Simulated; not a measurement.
# NH4+ (singlet): one geometry, many settings at distance N1–H4 = 1.143 Å

Aim: run NH4+ (singlet) at one geometry under a spread of methods and options, and see what each costs and gives.

Method: the settings change from run to run; program: unnamed code, Gaussian basis.

18 further runs of the same task are left out: 15 that didn't finish, 3 set aside as unsound or not needed.

## Step 1: The system

The geometry derives from a PBE0/def2-TZVP stationary point (not a proven minimum). One bond is set to the value named and the two fragments are kept rigid.

5 atoms, charge 1, spin multiplicity 1.

Atoms are counted from 1 here; the program's logs count them from 0.

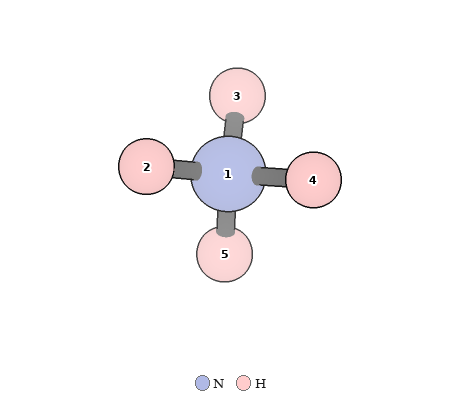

The structure; nitrogen light blue, hydrogen pink; atoms are numbered from 1 in the order of the file.

## Step 2: HF/6-31G

Contents of in.yaml:

```yaml
crystal:
  periodic: [false, false, false]
  atoms:
    - {symbol: N, position_ang: [0.003840, -0.003844, 0.003875]}
    - {symbol: H, position_ang: [0.594184, 0.588457, 0.594089]}
    - {symbol: H, position_ang: [-0.589080, -0.592091, 0.595559]}
    - {symbol: H, position_ang: [-0.653871, 0.654553, -0.659735]}
    - {symbol: H, position_ang: [0.595401, -0.597497, -0.583757]}
basis:
  gaussian: {orbitals: 6-31G}
total_charge: 1
magnetization: {spin_polarized: true, initial_magnetization: 0}
hamiltonian: {xc: hf}
accuracy: high
output: {orbitals: {seedname: orbitals}}
```

On the command line:

```sh
$ dft run in.yaml --threads 1 --pin off --events-out ev --progress --plain --max-ram 2393MiB
```

The log of the run:

```text
Functional definition: HF
  name "HF"
  cite "Fock, Z. Phys. 61, 126 (1930) doi:10.1007/BF01340294"
  parent pbe
  exchange = exact_x
  correlation = 0
408 factors; integrals over basis functions are off by at most 2.6e-9 eV
mean field evaluation 1: about -1534.0512 eV, gradient 3.0e1 eV
mean field evaluation 2: about -1534.0479 eV, gradient 3.0e1 eV
mean field evaluation 4: about -1537.5677 eV, gradient 8.2e-1 eV
mean field evaluation 8: about -1537.5716 eV, gradient 7.2e-7 eV
mean field -1537.57155597 eV, -56.5047124786 hartree, gradient 9.3e-9 eV, S^2 0.000000; 0 other end points of the search recorded, 0 dependent functions left out
reference -1537.57155597 eV, -56.5047124786 hartree; 5, 5 occupied and 12, 12 virtual orbitals, 408 factors
Total energy: -1537.57155597 eV, -56.5047124786 hartree
```

Run time: 0.09 s. Hardware: 1 thread of Arm Neoverse V2, shared host.

From the report: ⟨S²⟩ of the determinant 0.000 (pure singlet: 0.00).

## Step 3: CCSD(T) on UHF/def2-SVP

Changes to in.yaml since step 2:

```diff
@@ -9,7 +9,6 @@
 basis:
-  gaussian: {orbitals: 6-31G}
+  gaussian: {orbitals: def2-SVP}
 total_charge: 1
 magnetization: {spin_polarized: true, initial_magnetization: 0}
-hamiltonian: {xc: hf}
-accuracy: high
-output: {orbitals: {seedname: orbitals}}
+correlation: {method: ccsd_t, electrons: outside_noble_gas}
+output: {forces: true}
```

Same command.

The log of the run:

```text
Functional definition: HF
  name "HF"
  cite "Fock, Z. Phys. 61, 126 (1930) doi:10.1007/BF01340294"
  parent pbe
  exchange = exact_x
  correlation = 0
352 factors; integrals over basis functions are off by at most 1.3e-3 eV
mean field evaluation 1: about -1533.2101 eV, gradient 3.2e1 eV
mean field evaluation 2: about -1533.2094 eV, gradient 3.2e1 eV
mean field evaluation 4: about -1537.1059 eV, gradient 1.2e0 eV
mean field evaluation 8: about -1537.1182 eV, gradient 1.8e-6 eV
mean field evaluation 16: about -1537.1182 eV, gradient 3.4e-3 eV
mean field -1537.11820154 eV, -56.4880520104 hartree, gradient 4.4e-6 eV, S^2 0.000000; 1 other end points of the search recorded, 0 dependent functions left out
1 core orbitals not correlated: weight in the atoms' cores, before any rotation towards them, 1.000 or more for the frozen orbitals, at most 0.000 for the correlated occupied ones
reference -1537.11820154 eV, -56.4880520104 hartree; 4, 4 occupied and 29, 29 virtual orbitals, 352 factors
second order -5.15050342 eV of doubles, -0.00000000 eV of singles
cycle   1  -5.48928354 eV  change   -3.4e-1 eV  update   3.7e-2
cycle   2  -5.62963763 eV  change   -1.4e-1 eV  update   1.3e-2
cycle   3  -5.64456358 eV  change   -1.5e-2 eV  update   3.2e-3
cycle   4  -5.64500140 eV  change   -4.4e-4 eV  update   7.1e-4
cycle   5  -5.64498548 eV  change    1.6e-5 eV  update   1.3e-4
cycle   6  -5.64502326 eV  change   -3.8e-5 eV  update   2.5e-5
cycle   7  -5.64502366 eV  change   -4.0e-7 eV  update   4.6e-6
cycle   8  -5.64502259 eV  change    1.1e-6 eV  update   9.9e-7
perturbative correction -0.10625834 eV, -0.0039049221 hartree
the calculation of the forces begins
Total energy: -1542.86948248 eV, -56.6994076866 hartree
Atom 0 at     0.003840    -0.003844     0.003875 Å, force    -2.013596     2.015719    -2.031677 eV/Å
Atom 1 at     0.594184     0.588457     0.594089 Å, force     0.144944     0.234481     0.144507 eV/Å
Atom 2 at    -0.589080    -0.592091     0.595559 Å, force    -0.234641    -0.144237     0.144987 eV/Å
Atom 3 at    -0.653871     0.654553    -0.659735 Å, force     1.957959    -1.960001     1.975518 eV/Å
Atom 4 at     0.595401    -0.597497    -0.583757 Å, force     0.145334    -0.145962    -0.233335 eV/Å
Dipole moment:    -0.021919     0.021942    -0.022115 e Å
```

Wall time 0.99 s (1 thread of Arm Neoverse V2, shared host).

From the report: ⟨S²⟩ of the determinant 0.000 (pure singlet: 0.00); correlation -5.7513 eV; T1 0.005; largest double amplitude 0.04.

## Step 4: CISD/cc-pVTZ

Changes to in.yaml since step 3:

```diff
@@ -9,6 +9,4 @@
 basis:
-  gaussian: {orbitals: def2-SVP}
+  gaussian: {orbitals: cc-pVTZ}
 total_charge: 1
-magnetization: {spin_polarized: true, initial_magnetization: 0}
-correlation: {method: ccsd_t, electrons: outside_noble_gas}
-output: {forces: true}
+correlation: {active_space: {ras: {orbitals: [5, 0, 81], electrons: 10, max_holes: 2, max_particles: 2}, fixed_orbitals: true}}
```

Same command.

The log of the run:

```text
Functional definition: HF
  name "HF"
  cite "Fock, Z. Phys. 61, 126 (1930) doi:10.1007/BF01340294"
  parent pbe
  exchange = exact_x
  correlation = 0
480 factors; integrals over basis functions are off by at most 8.9e-4 eV
mean field evaluation 1: about -1534.4498 eV, gradient 5.0e1 eV
mean field evaluation 2: about -1534.4499 eV, gradient 5.0e1 eV
mean field evaluation 4: about -1538.8584 eV, gradient 1.8e0 eV
mean field evaluation 8: about -1538.8732 eV, gradient 3.2e-4 eV
mean field -1538.87318532 eV, -56.5525464749 hartree, gradient 3.2e-6 eV, S^2 0.000000; 0 other end points of the search recorded, 0 dependent functions left out
reference -1538.87318532 eV, -56.5525464749 hartree; 5, 5 occupied and 81, 81 virtual orbitals, 480 factors
state -1545.71712809 eV, -56.8040567326 hartree
Total energy: -1545.71712809 eV, -56.8040567326 hartree
```

Run time: 4.2 s. Hardware: 1 thread of Arm Neoverse V2, shared host; peak memory 0.38 GiB.

From the report: 116,780 determinants.

## Step 5: BCCD(T) on UHF/def2-SVPD

Changes to in.yaml since step 4:

```diff
@@ -9,4 +9,7 @@
 basis:
-  gaussian: {orbitals: cc-pVTZ}
+  gaussian: {orbitals: def2-SVPD}
 total_charge: 1
-correlation: {active_space: {ras: {orbitals: [5, 0, 81], electrons: 10, max_holes: 2, max_particles: 2}, fixed_orbitals: true}}
+magnetization: {spin_polarized: true, initial_magnetization: 0}
+correlation: {method: bccd_t, electrons: outside_noble_gas}
+accuracy: high
+output: {forces: true}
```

Launched as before.

The log of the run:

```text
Functional definition: HF
  name "HF"
  cite "Fock, Z. Phys. 61, 126 (1930) doi:10.1007/BF01340294"
  parent pbe
  exchange = exact_x
  correlation = 0
1071 factors; integrals over basis functions are off by at most 3.3e-9 eV
mean field evaluation 1: about -1533.2678 eV, gradient 3.2e1 eV
mean field evaluation 2: about -1533.2680 eV, gradient 3.2e1 eV
mean field evaluation 4: about -1537.1516 eV, gradient 1.2e0 eV
mean field evaluation 8: about -1537.1654 eV, gradient 2.3e-6 eV
mean field evaluation 16: about -1537.1657 eV, gradient 1.7e-2 eV
mean field -1537.16543352 eV, -56.4897877537 hartree, gradient 2.3e-8 eV, S^2 0.000000; 1 other end points of the search recorded, 0 dependent functions left out
1 core orbitals not correlated: weight in the atoms' cores, before any rotation towards them, 1.000 or more for the frozen orbitals, at most 0.000 for the correlated occupied ones
reference -1537.16543352 eV, -56.4897877537 hartree; 4, 4 occupied and 47, 47 virtual orbitals, 1071 factors
second order -5.32461275 eV of doubles, -0.00000000 eV of singles
cycle   1  -5.65961561 eV  change   -3.4e-1 eV  update   3.8e-2
cycle   2  -5.79181040 eV  change   -1.3e-1 eV  update   1.2e-2
cycle   3  -5.80680239 eV  change   -1.5e-2 eV  update   3.4e-3
cycle   4  -5.80822226 eV  change   -1.4e-3 eV  update   9.5e-4
cycle   5  -5.80821182 eV  change    1.0e-5 eV  update   2.4e-4
cycle   6  -5.80828146 eV  change   -7.0e-5 eV  update   5.5e-5
cycle   7  -5.80829299 eV  change   -1.2e-5 eV  update   9.3e-6
cycle   8  -5.80829316 eV  change   -1.8e-7 eV  update   1.8e-6
cycle   9  -5.80829250 eV  change    6.6e-7 eV  update   4.6e-7
cycle  10  -5.80829241 eV  change    9.4e-8 eV  update   1.3e-7
cycle  11  -5.80829247 eV  change   -6.3e-8 eV  update   3.2e-8
cycle  12  -5.80829249 eV  change   -2.1e-8 eV  update   1.6e-8
cycle  13  -5.80829250 eV  change   -7.9e-9 eV  update   1.0e-8
cycle  14  -5.80829232 eV  change    1.8e-7 eV  update   4.8e-8
cycle  15  -5.80829231 eV  change    1.4e-8 eV  update   9.5e-9
cycle  16  -5.80829230 eV  change    5.4e-9 eV  update   2.2e-9
cycle  17  -5.80829230 eV  change    1.3e-9 eV  update  5.5e-10
cycle  18  -5.80829230 eV  change   4.0e-10 eV  update  1.3e-10
perturbative correction -0.12874435 eV, -0.0047312677 hartree
the calculation of the forces begins
Total energy: -1543.10247018 eV, -56.7079698265 hartree
Atom 0 at     0.003840    -0.003844     0.003875 Å, force    -1.936014     1.938055    -1.953398 eV/Å
Atom 1 at     0.594184     0.588457     0.594089 Å, force     0.119001     0.224276     0.118497 eV/Å
Atom 2 at    -0.589080    -0.592091     0.595559 Å, force    -0.224408    -0.118349     0.118932 eV/Å
Atom 3 at    -0.653871     0.654553    -0.659735 Å, force     1.922067    -1.924072     1.939304 eV/Å
Atom 4 at     0.595401    -0.597497    -0.583757 Å, force     0.119354    -0.119910    -0.223335 eV/Å
Dipole moment:    -0.020367     0.020388    -0.020550 e Å
```

It took 12 s on 1 thread of Arm Neoverse V2, shared host; peak memory 0.51 GiB.

From the report: ⟨S²⟩ of the determinant 0.000 (pure singlet: 0.00); correlation -5.9370 eV; largest double amplitude 0.03.

## Step 6: All runs side by side

Where basis and cores are those of an earlier FCI/6-31G run (-1541.3367 eV), and the state is the same kind, the miss against it is given.

```
                   level         correlated  functions  energy (eV)  from FCI (meV)    time
                HF/6-31G                            17   -1537.5716          3765.2  0.09 s
 CCSD(T) on UHF/def2-SVP  outside noble gas         34   -1542.8695                  0.99 s
            CISD/cc-pVTZ                all         86   -1545.7171                   4.2 s
BCCD(T) on UHF/def2-SVPD  outside noble gas         52   -1543.1025                    12 s
```

## Step 7: What came out

| quantity | value |
| --- | --- |
| runs | 4 |
| quickest | HF/6-31G, 0.09 s |
| slowest | BCCD(T) on UHF/def2-SVPD, 12 s |

What this shows: Total energies in different bases, with other cores or another treatment of relativity can't be set against each other. BCCD(T) on UHF/def2-SVPD took 134 times as long as HF/6-31G; the jobs differ in more than the method. Hartree-Fock, CASSCF and CASCI lack dynamic correlation by design.
